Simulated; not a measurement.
# H_i in BP by PBEsol and r²SCAN

An H interstitial, placed behind a P atom, on its antibonding side (H_i) in BP (F4̄3m), in a supercell of 54 atoms, run with PBEsol and with r²SCAN, both on r²SCAN geometries. Chemical potentials are those of the pure elements in each functional. Each panel has its own valence edge at zero. The table lists the levels that lie inside the gap in both.

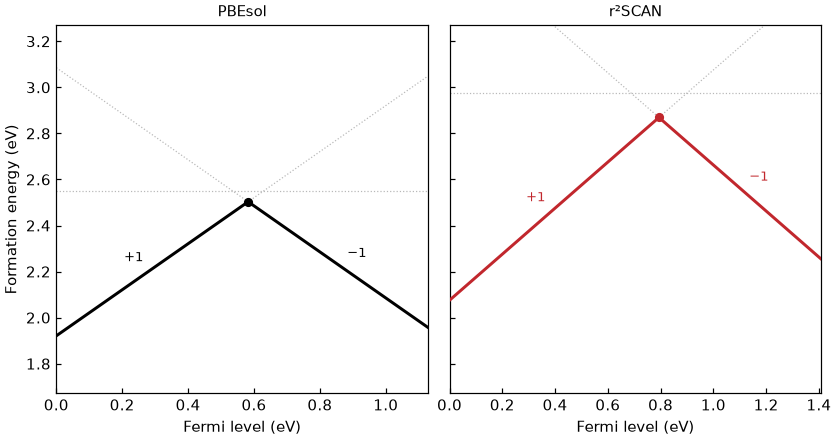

| level above the valence edge (eV) | PBEsol | r²SCAN |
| --- | --- | --- |
| ε(+1/−1) | 0.58 | 0.79 |
| gap | 1.13 | 1.41 |

The gap opens from 1.13 eV in PBEsol to 1.41 eV in r²SCAN. Through the gap the lowest state goes +1 → −1 in both. ε(+1/−1) moves up by 0.21 eV, counted from each one's valence edge. Charge states from +1 to −1 were run. Only this site was run; in some charge states another one may be lower. Dotted lines continue the other charge states.

Unless a measurement is named, the values are calculated.

Wall times in the study that this comes from, which may hold more runs than are used here, all on 4 threads of Arm Neoverse V1, shared host:

| run | level | formula | atoms | charge | k-mesh | cutoff | runs | wall time |
| --- | --- | --- | --- | --- | --- | --- | --- | --- |
| relaxation of atoms | r2SCAN | B27P27H | 55 | -1 to +1 | 2×2×2 | 500 eV | 2 | 2.6 to 4.8 min each |
| relaxation of atoms | r2SCAN, spin-polarised | B27P27H | 55 | 0 | 2×2×2 | 500 eV | 1 | 7.1 min |
| relaxation of atoms | r2SCAN | BP | 2 | 0 | 6×6×6 | 500 eV | 1 | 1.2 s |
| SCF, from a saved state | r2SCAN | B27P27H | 55 | -1 to +1 | 2×2×2 | 500 eV | 2 | 28 s each |
| SCF, from a saved state | r2SCAN, spin-polarised | B27P27H | 55 | 0 | 2×2×2 | 500 eV | 2 | 1.9 min each |
| SCF and fields at the nuclei, from a saved state | r2SCAN, spin-polarised | B27P27H | 55 | 0 | 2×2×2 | 500 eV | 1 | 57 s |
| SCF and bands | r2SCAN | BP | 2 | 0 | 6×6×6 | 500 eV | 1 | 2 s |
| place-levels (post-processing) | r2SCAN | B27P27H | 55 | 0 | – | – | 1 | 0.33 s |
| SCF | PBEsol | B27P27H | 55 | -1 to +1 | 2×2×2 | 420 eV | 2 | 20 to 21 s each |
| SCF | PBEsol, spin-polarised | B27P27H | 55 | 0 | 2×2×2 | 420 eV | 1 | 55 s |
| SCF and bands | PBEsol | BP | 2 | 0 | 6×6×6 | 420 eV | 1 | 1.4 s |
| place-levels (post-processing) | PBEsol | B27P27H | 55 | 0 | – | – | 1 | 0.2 s |

Each time is that of one step. Some steps read the files of earlier runs, which need not all be listed here.
